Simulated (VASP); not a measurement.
# N on the Si site in a supercell of TiSi2, part 3 of 6

Wanted: what N on the Si site costs in TiSi2 and how the lattice relaxes round it. The start is a computed cell from the Materials Project.

VASP 6.6.1, plane waves and PAW; the level of theory is named at each step.

So far. Step 2 (The host at zero pressure): The run ended after 6 ionic steps, 0.008 eV below its first step, once forces and stress met EDIFFG = -0.02. Step 3 (The perfect supercell): The host is treated as a metal, as its relaxation found a gap under 0.3 eV or none, and only the neutral defect is run.

### 4. Relaxing the atoms

This step: PBE; plane waves and PAW (N) (VASP 6.6.1).

System of this step: N2. The cell holds 2 atoms: 2 N. Its edges and angles: a = 11.000 Å, b = 11.500 Å, c = 14.000 Å, α = 90.0°, β = 90.0°, γ = 90.0°. Vacuum lies along a, b and c.

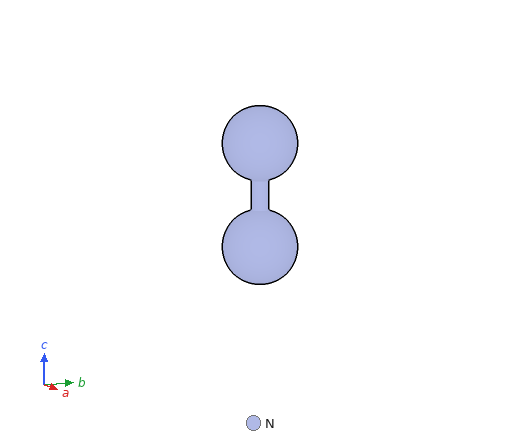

The cell of this step (nitrogen light blue).

The reference for N is the N2 molecule, relaxed in a box at the cutoff of the large cell.

Contents of INCAR:

```
SYSTEM = N
PREC = Normal
ENCUT = 400
EDIFF = 1E-05
NELM = 120
ISMEAR = 0
SIGMA = 0.01
LREAL = Auto
ALGO = Fast
GGA = PE
NBANDS = 11
LORBIT = 11
LWAVE = .FALSE.
LCHARG = .FALSE.
NCORE = 4
LASPH = .TRUE.
IBRION = 2
NSW = 20
ISIF = 2
EDIFFG = -0.03
POTIM = 0.4
MAXMIX = 40
ISYM = 0
```

Contents of POSCAR:

```
N
1.0
   11.0000000000      0.0000000000      0.0000000000
    0.0000000000     11.5000000000      0.0000000000
    0.0000000000      0.0000000000     14.0000000000
N
2
Direct
    0.5000000000      0.5000000000      0.4607142900
    0.5000000000      0.5000000000      0.5392857100
```

Contents of KPOINTS:

```
Automatic mesh
0
Gamma
1 1 1
0 0 0
```

PAW data sets: N (PBE family, release 64).

The run is started by

```
$ mpirun -np 4 vasp_gam
```

Log:

```text
[banner, memory and clock lines left out]
running    4 mpi-ranks, on    1 nodes
 distrk:  each k-point on    4 cores,    1 groups
 distr:  one band on    4 cores,    1 groups

 POSCAR found type information on POSCAR N
 POSCAR found :  1 types and       2 ions
|                                                                             |
|               ----> ADVICE to this user running VASP <----                  |
|                                                                             |
|     You have a (more or less) 'small supercell' and for smaller cells       |
|     it is recommended to use the reciprocal-space projection scheme!        |
|     The real-space optimization is not efficient for small cells and it     |
|     is also less accurate ...                                               |
|     Therefore, set LREAL=.FALSE. in the INCAR file.                         |
|                                                                             |

 LDA part: xc-table for (Slater+PW92), standard interpolation
 POSCAR, INCAR and KPOINTS ok, starting setup
 FFT: planning ... GRIDC
 FFT: planning ... GRID_SOFT
 FFT: planning ... GRID
 WAVECAR not read
 entering main loop
       N       E                     dE             d eps       ncg     rms          rms(c)
DAV:   1     0.100293102765E+03    0.10029E+03   -0.21288E+03    30   0.391E+02
DAV:   2     0.123954945239E+02   -0.87898E+02   -0.87653E+02    44   0.740E+01
DAV:   3    -0.154169259291E+02   -0.27812E+02   -0.27793E+02    28   0.765E+01
DAV:   4    -0.174750083209E+02   -0.20581E+01   -0.20563E+01    41   0.263E+01
DAV:   5    -0.174769649845E+02   -0.19567E-02   -0.19566E-02    28   0.782E-01    0.804E+00
RMM:   6    -0.167618674970E+02    0.71510E+00   -0.88830E-01    22   0.603E+00    0.457E+00
RMM:   7    -0.166079103270E+02    0.15396E+00   -0.11979E+00    22   0.673E+00    0.118E+00
RMM:   8    -0.166042260832E+02    0.36842E-02   -0.21533E-01    22   0.327E+00    0.505E-01
RMM:   9    -0.165963736871E+02    0.78524E-02   -0.25764E-02    22   0.120E+00    0.638E-02
RMM:  10    -0.165983668063E+02   -0.19931E-02   -0.92650E-03    22   0.581E-01    0.121E-01
RMM:  11    -0.165992294976E+02   -0.86269E-03   -0.15995E-03    22   0.295E-01    0.198E-02
RMM:  12    -0.165995140366E+02   -0.28454E-03   -0.16074E-04    22   0.850E-02    0.147E-02
RMM:  13    -0.166005020135E+02   -0.98798E-03   -0.15860E-04    21   0.622E-02    0.689E-03
RMM:  14    -0.166007729497E+02   -0.27094E-03   -0.11607E-04    21   0.386E-02    0.513E-03
RMM:  15    -0.166010904238E+02   -0.31747E-03   -0.81501E-05    21   0.452E-02    0.155E-02
RMM:  16    -0.166011193106E+02   -0.28887E-04   -0.25112E-05    18   0.285E-02    0.511E-03
RMM:  17    -0.166011675604E+02   -0.48250E-04   -0.17423E-05    18   0.243E-02    0.449E-03
RMM:  18    -0.166011787030E+02   -0.11143E-04   -0.17026E-06    17   0.846E-03    0.480E-03
RMM:  19    -0.166011845952E+02   -0.58923E-05   -0.14710E-06    17   0.765E-03
   1 F= -.16601185E+02 E0= -.16601185E+02  d E =-.166012E+02
 curvature:   0.00 expect dE= 0.000E+00 dE for cont linesearch  0.000E+00
 trial: gam= 0.00000 g(F)=  0.599E+00 g(S)=  0.000E+00 ort = 0.000E+00 (trialstep = 0.100E+01)
 search vector abs. value=  0.599E+00
 bond charge predicted
       N       E                     dE             d eps       ncg     rms          rms(c)
DAV:   1    -0.150272867521E+02    0.15739E+01   -0.11817E+02    22   0.868E+01    0.428E+00
RMM:   2    -0.148286432152E+02    0.19864E+00   -0.10768E+00    22   0.825E+00    0.198E+00
RMM:   3    -0.148550985479E+02   -0.26455E-01   -0.17949E-01    22   0.336E+00    0.237E+00
RMM:   4    -0.147821416622E+02    0.72957E-01   -0.47726E-01    22   0.438E+00    0.421E-01
RMM:   5    -0.147928880403E+02   -0.10746E-01   -0.80521E-02    22   0.194E+00    0.172E-01
RMM:   6    -0.147974206105E+02   -0.45326E-02   -0.36959E-02    22   0.112E+00    0.124E-01
RMM:   7    -0.147981240261E+02   -0.70342E-03   -0.38726E-03    22   0.435E-01    0.513E-02
RMM:   8    -0.147985441071E+02   -0.42008E-03   -0.13881E-03    23   0.172E-01    0.639E-02
RMM:   9    -0.147985815620E+02   -0.37455E-04   -0.10226E-04    22   0.678E-02    0.441E-02
RMM:  10    -0.147986561258E+02   -0.74564E-04   -0.20225E-04    22   0.828E-02    0.106E-02
RMM:  11    -0.147987433455E+02   -0.87220E-04   -0.31824E-05    20   0.339E-02    0.243E-03
RMM:  12    -0.147987580810E+02   -0.14736E-04   -0.87496E-06    17   0.164E-02    0.460E-03
RMM:  13    -0.147987745012E+02   -0.16420E-04   -0.11215E-05    17   0.207E-02    0.444E-03
RMM:  14    -0.147987780011E+02   -0.34999E-05   -0.48949E-06    17   0.136E-02
   2 F= -.14798778E+02 E0= -.14798778E+02  d E =0.180241E+01
[...]
3 F= -.16624447E+02 E0= -.16624447E+02  d E =-.232629E-01
[...]
4 F= -.16624699E+02 E0= -.16624699E+02  d E =-.235148E-01
 curvature:  -0.04 expect dE=-0.410E-05 dE for cont linesearch -0.410E-05
 ZBRENT: interpolating
 opt :   0.0793  next Energy=   -16.624704 (dE=-0.235E-01)
 bond charge predicted
       N       E                     dE             d eps       ncg     rms          rms(c)
DAV:   1    -0.166246994194E+02   -0.38800E-05   -0.30681E-04    22   0.145E-01    0.101E-02
RMM:   2    -0.166246965863E+02    0.28332E-05   -0.14895E-05    17   0.251E-02
   5 F= -.16624697E+02 E0= -.16624697E+02  d E =-.235120E-01
 curvature:  -0.05 expect dE=-0.260E-05 dE for cont linesearch -0.260E-05
 trial: gam=-0.00953 g(F)=  0.555E-04 g(S)=  0.000E+00 ort = 0.577E-02 (trialstep = 0.816E+00)
 search vector abs. value=  0.524E-08
 reached required accuracy - stopping structural energy minimisation
```

Elapsed: 10 s, on 4 MPI ranks of Intel Xeon 6975P-C (Granite Rapids), shared host; peak memory 0.87 GiB.

From OUTCAR (step 4):

```text
 Found      1 irreducible k-points:

   k-points           NKPTS =      1   k-points in BZ     NKDIM =      1   number of bands    NBANDS=     11

   dimension x,y,z NGX =    54 NGY =   56 NGZ =   70
   dimension x,y,z NGXF=   108 NGYF=  112 NGZF=  140

   ENCUT  =  400.0 eV  29.40 Ry    5.42 a.u.  17.94 18.75 22.83*2*pi/ulx,y,z

   NELECT =      10.0000    total number of electrons

 E-fermi : -10.0575

 k-point     1 :       0.0000    0.0000    0.0000
  band No.  band energies     occupation
      1     -28.0856      2.00000
      2     -13.5228      2.00000
      3     -11.4466      2.00000
      4     -11.4456      2.00000
      5     -10.1176      2.00000
      6      -2.1005      0.00000
      7      -2.0995      0.00000
      8      -0.1861      0.00000
      9       0.5838      0.00000
     10       0.6215      0.00000
    ...

  Total       -1.0435699     -1.0054026     -1.1981599      0.0000055     -0.0000001      0.0000095
  in kB       -0.9440904     -0.9095615     -1.0839439      0.0000050     -0.0000001      0.0000086
  external PRESSURE =      -0.9791986 kB  Pullay stress =       0.0000000 kB

  energy-cutoff  :      400.00
  volume of cell :     1771.00
      direct lattice vectors                 reciprocal lattice vectors
    11.000000000  0.000000000  0.000000000     0.090909091  0.000000000  0.000000000
     0.000000000 11.500000000  0.000000000     0.000000000  0.086956522  0.000000000
     0.000000000  0.000000000 14.000000000     0.000000000  0.000000000  0.071428571

 POSITION                                       TOTAL-FORCE (eV/Angst)
 -----------------------------------------------------------------------------------
      5.50000      5.75000      6.44147         0.000003      0.000001     -0.026811
      5.50000      5.75000      7.55853        -0.000003     -0.000001      0.026811
 -----------------------------------------------------------------------------------
    total drift:                               -0.000001     -0.000002      0.000014

  FREE ENERGIE OF THE ION-ELECTRON SYSTEM (eV)
  ---------------------------------------------------
  free  energy   TOTEN  =       -16.6246965863 eV

  energy  without entropy=      -16.6246965863  energy(sigma->0) =      -16.62469659

 total charge
# of ion       s       p       d       tot
------------------------------------------
    1        1.385   2.412   0.000   3.797
    2        1.385   2.412   0.000   3.797
--------------------------------------------------
tot          2.770   4.823   0.000   7.594

[... 1 part as in an earlier step ...]

[... 3 further parts left out ...]
```

Relaxation path:

| step | energy less that of the first step (eV) | largest force (eV/Å) |
| --- | --- | --- |
| 1 | 0.0000 | 2.7863 |
| 2 | 1.8024 | 14.2906 |
| 3 | -0.0233 | 0.2640 |
| 4 | -0.0235 | 0.0362 |
| 5 | -0.0235 | 0.0268 |

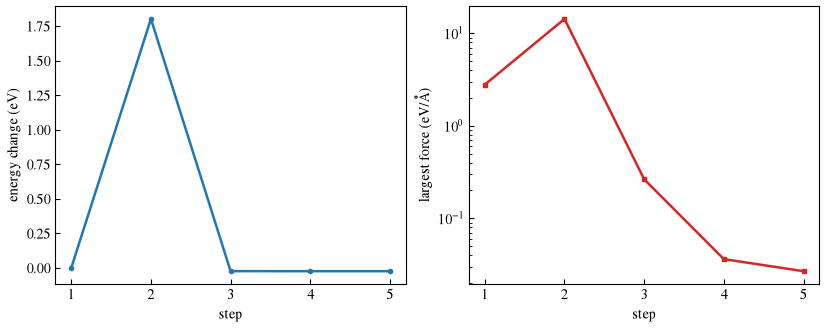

Energy and largest force along the relaxation.

The relaxed structure:

```
N
1.0
    11.00000    0.00000    0.00000
     0.00000   11.50000    0.00000
     0.00000    0.00000   14.00000
N
2
Direct
  0.50000 0.50000 0.46011
  0.50000 0.50000 0.53989
```

This step gave:

* electronic steps: 48
* electrons: 10
* free energy (TOTEN): -16.62 eV
* gap between the highest filled and lowest empty level: 8.017 eV

The run ended after 5 ionic steps, 0.024 eV below its first step, once the forces on the free atoms met EDIFFG = -0.03.

Energy at zero smearing: -16.62470 eV.

### 5. Reference Si

This step: PBE; plane waves and PAW (Si) (VASP 6.6.1).

System of this step: Si. It takes space group Fd-3m (No. 227, cubic). The conventional cell has a = 5.430 Å, b = 5.430 Å, c = 5.430 Å, α = 90.00°, β = 90.00°, γ = 90.00°. Nearest to Si lie 4 Si at 2.35 Å.

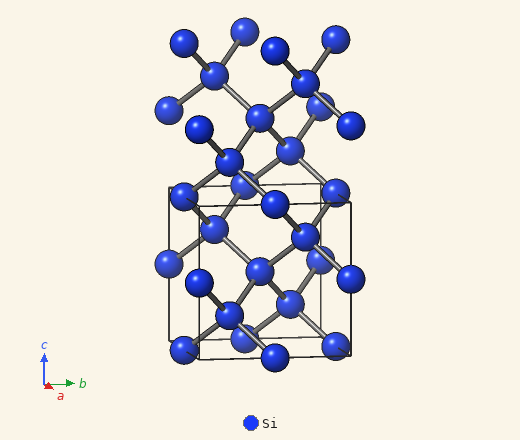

The cell of this step (silicon blue). 1×1×2 conventional cells are drawn. Some periodic images of atoms are drawn too.

The reference for Si is its crystal, relaxed at the cutoff of the large cell.

Contents of INCAR:

```
SYSTEM = Si
PREC = Normal
ENCUT = 400
EDIFF = 1E-05
NELM = 120
ISMEAR = 0
SIGMA = 0.1
LREAL = Auto
ALGO = Fast
GGA = PE
NBANDS = 10
LORBIT = 11
LWAVE = .FALSE.
LCHARG = .FALSE.
KPAR = 4
LASPH = .TRUE.
IBRION = 2
NSW = 25
ISIF = 3
EDIFFG = -0.02
POTIM = 0.4
```

Contents of POSCAR:

```
Si
1.0
    0.0000000000      2.7150000000      2.7150000000
    2.7150000000      0.0000000000      2.7150000000
    2.7150000000      2.7150000000      0.0000000000
Si
2
Direct
    0.0000000000      0.0000000000      0.0000000000
    0.2500000000      0.2500000000      0.2500000000
```

Contents of KPOINTS:

```
Automatic mesh
0
Gamma
9 9 9
0 0 0
```

PAW data sets: Si (PBE family, release 64).

The run is started by

```
$ mpirun -np 4 vasp_std
```

Log:

```text
[banner, memory and clock lines left out]
running    4 mpi-ranks, on    1 nodes
 distrk:  each k-point on    1 cores,    4 groups
 distr:  one band on    1 cores,    1 groups

 POSCAR found type information on POSCAR Si
 POSCAR found :  1 types and       2 ions
 [... a notice as in an earlier step ...]

 LDA part: xc-table for (Slater+PW92), standard interpolation
 POSCAR, INCAR and KPOINTS ok, starting setup
 FFT: planning ... GRIDC
 FFT: planning ... GRID_SOFT
 FFT: planning ... GRID
 WAVECAR not read
 entering main loop
       N       E                     dE             d eps       ncg     rms          rms(c)
DAV:   1     0.373701311599E+01    0.37370E+01   -0.27905E+03   700   0.493E+02
DAV:   2    -0.106336144257E+02   -0.14371E+02   -0.13963E+02  1002   0.767E+01
DAV:   3    -0.110219546671E+02   -0.38834E+00   -0.38732E+00   858   0.112E+01
DAV:   4    -0.110249720384E+02   -0.30174E-02   -0.30171E-02   888   0.129E+00
DAV:   5    -0.110249972176E+02   -0.25179E-04   -0.25177E-04   876   0.961E-02    0.487E+00
RMM:   6    -0.108998400283E+02    0.12516E+00   -0.43851E-02   700   0.107E+00    0.296E+00
RMM:   7    -0.108426267523E+02    0.57213E-01   -0.97387E-02   700   0.173E+00    0.200E-01
RMM:   8    -0.108441678441E+02   -0.15411E-02   -0.59621E-03   700   0.538E-01    0.720E-02
RMM:   9    -0.108443422730E+02   -0.17443E-03   -0.84270E-04   700   0.199E-01    0.760E-02
RMM:  10    -0.108443966974E+02   -0.54424E-04   -0.17277E-04   700   0.944E-02    0.163E-02
RMM:  11    -0.108444014784E+02   -0.47809E-05   -0.39575E-05   625   0.472E-02
   1 F= -.10844401E+02 E0= -.10844401E+02  d E =-.108444E+02
 curvature:   0.00 expect dE= 0.000E+00 dE for cont linesearch  0.000E+00
 trial: gam= 0.00000 g(F)=  0.247E-45 g(S)=  0.134E-01 ort = 0.000E+00 (trialstep = 0.100E+01)
 search vector abs. value=  0.134E-01
 bond charge predicted
       N       E                     dE             d eps       ncg     rms          rms(c)
DAV:   1    -0.108531205684E+02   -0.87239E-02   -0.15716E-01   754   0.184E+00    0.386E-01
RMM:   2    -0.108503840590E+02    0.27365E-02   -0.19216E-03   700   0.289E-01    0.235E-01
RMM:   3    -0.108489345873E+02    0.14495E-02   -0.17706E-03   700   0.229E-01    0.332E-02
RMM:   4    -0.108489464333E+02   -0.11846E-04   -0.16476E-04   700   0.970E-02    0.401E-02
RMM:   5    -0.108489445240E+02    0.19093E-05   -0.23271E-05   631   0.393E-02
   2 F= -.10848945E+02 E0= -.10848945E+02  d E =-.454305E-02
 trial-energy change:   -0.004543  1 .order   -0.004387   -0.013381    0.004608
 step:   0.7535(harm=  0.7439)  dis= 0.00000  next Energy=   -10.849510 (dE=-0.511E-02)
 bond charge predicted
       N       E                     dE             d eps       ncg     rms          rms(c)
DAV:   1    -0.108498007900E+02   -0.85436E-03   -0.97761E-03   764   0.461E-01    0.922E-02
RMM:   2    -0.108496336235E+02    0.16717E-03   -0.11488E-04   700   0.704E-02    0.562E-02
RMM:   3    -0.108495490978E+02    0.84526E-04   -0.10870E-04   700   0.563E-02    0.862E-03
RMM:   4    -0.108495507078E+02   -0.16100E-05   -0.97148E-06   508   0.232E-02
   3 F= -.10849551E+02 E0= -.10849551E+02  d E =-.514923E-02
 curvature:  -0.37 expect dE=-0.132E-05 dE for cont linesearch -0.132E-05
 trial: gam= 0.00000 g(F)=  0.751E-46 g(S)=  0.355E-05 ort =-0.218E-03 (trialstep = 0.951E+00)
 search vector abs. value=  0.355E-05
 reached required accuracy - stopping structural energy minimisation
```

It took 2.4 s on 4 MPI ranks; peak memory 0.47 GiB; 7.5 s of CPU time.

OUTCAR, selected parts (step 5):

```text
   k-points           NKPTS =     35   k-points in BZ     NKDIM =     35   number of bands    NBANDS=     10

   ENCUT  =  400.0 eV  29.40 Ry    5.42 a.u.   6.26  6.26  6.26*2*pi/ulx,y,z

   NELECT =       8.0000    total number of electrons

 E-fermi :   5.9271

 k-point     1 :       0.0000    0.0000    0.0000
  band No.  band energies     occupation
      1      -6.1972      2.00000
      2       5.6209      1.99999
      3       5.6209      1.99999
      4       5.6209      1.99999
      5       8.1779      0.00000
      6       8.1779      0.00000
      7       8.1779      0.00000
      8       8.7600      0.00000
      9      13.3325      0.00000
    ...

  Total       -0.0078361     -0.0078361     -0.0078361      0.0000000      0.0000000      0.0000000
  in kB       -0.3071800     -0.3071800     -0.3071800      0.0000000      0.0000000      0.0000000
  external PRESSURE =      -0.3071800 kB  Pullay stress =       0.0000000 kB

 POSITION                                       TOTAL-FORCE (eV/Angst)
 -----------------------------------------------------------------------------------
      0.00000      0.00000      0.00000        -0.000000     -0.000000     -0.000000
      1.36699      1.36699      1.36699         0.000000      0.000000      0.000000
 -----------------------------------------------------------------------------------
    total drift:                                0.000000      0.000000      0.000000

  FREE ENERGIE OF THE ION-ELECTRON SYSTEM (eV)
  ---------------------------------------------------
  free  energy   TOTEN  =       -10.8495507078 eV

  energy  without entropy=      -10.8495506680  energy(sigma->0) =      -10.84955069

[... 1 part as in an earlier step ...]

[... 15 further parts left out ...]
```

CONTCAR:

```
Si
   1.00000000000000
    -0.0000000000000000    2.7339806275795748    2.7339806275795748
     2.7339806275795748    0.0000000000000000    2.7339806275795748
     2.7339806275795748    2.7339806275795748   -0.0000000000000000
  Si
     2
Direct
     0.0000000000000000    0.0000000000000000    0.0000000000000000
     0.2500000000000000    0.2500000000000000    0.2500000000000000
```

The gap is read on the k-mesh alone, so it is an upper bound where the band edges lie off the mesh. The run keeps the 48 symmetry operations of its start, so it cannot find a distortion of lower symmetry.

The steps of the relaxation:

| step | energy less that of the first step (eV) | largest force (eV/Å) | pressure (GPa) | volume (Å³) |
| --- | --- | --- | --- | --- |
| 1 | 0.0000 | 0.0000 | 1.92 | 40.03 |
| 2 | -0.0045 | 0.0000 | -0.64 | 41.15 |
| 3 | -0.0052 | 0.0000 | -0.03 | 40.87 |

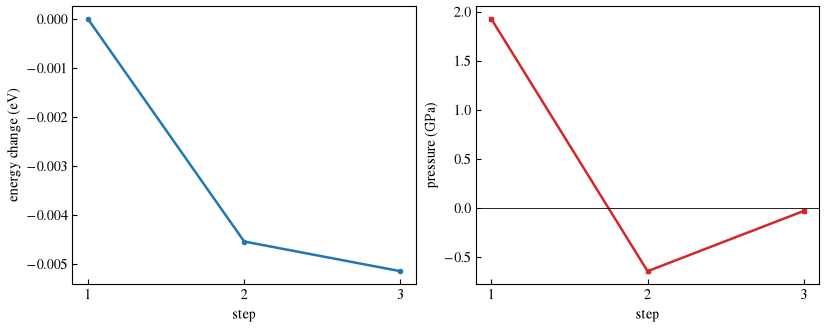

Energy and pressure along the relaxation.

| conventional cell, symmetrised | before | after | change |
| --- | --- | --- | --- |
| a (Å) | 5.430 | 5.468 | +0.7 % |
| b (Å) | 5.430 | 5.468 | +0.7 % |
| c (Å) | 5.430 | 5.468 | +0.7 % |
| volume (Å³/atom) | 20.01 | 20.44 | +2.1 % |

Final coordinates:

```cif
data_structure
_symmetry_space_group_name_H-M 'P 1'
_symmetry_Int_Tables_number 1
_cell_length_a 3.8664
_cell_length_b 3.8664
_cell_length_c 3.8664
_cell_angle_alpha 60.000
_cell_angle_beta 60.000
_cell_angle_gamma 60.000
_cell_volume 40.87
loop_
_atom_site_label
_atom_site_type_symbol
_atom_site_fract_x
_atom_site_fract_y
_atom_site_fract_z
_atom_site_occupancy
Si1 Si 0.00000 0.00000 0.00000 1
Si2 Si 0.25000 0.25000 0.25000 1
```

Numbers from this step:

```
electronic steps               : 20
electrons                      : 8
free energy (TOTEN)            : -10.85 eV
Fermi energy                   : 5.927 eV
metallic                       : no
gap on the k-mesh              : 0.6231 eV
least direct gap on the k-mesh : 2.557 eV
```

The run ended after 3 ionic steps, 0.005 eV below its first step, once forces and stress met EDIFFG = -0.02.

Energy at zero smearing: -10.84955 eV.

[end of part 3 of 6]

[Lines on the potential files, build, host, timing and source positions are cut from VASP's logs without a mark.]

[Logs are printed without paths, hosts, clocks, repeated set-up lines and the standing remarks that a program may print on its own settings, such as how far it seeks lower states.]

[Hosts, paths, dates, database ids (printed as entryN), source tags and the programs' standing remarks are cut or masked in the printed files.]

[Runs that stopped without an error message from VASP are left out.]

[In band tables of VASP the shares of atoms and orbitals are scaled to a sum of 1 inside the atoms' spheres.]
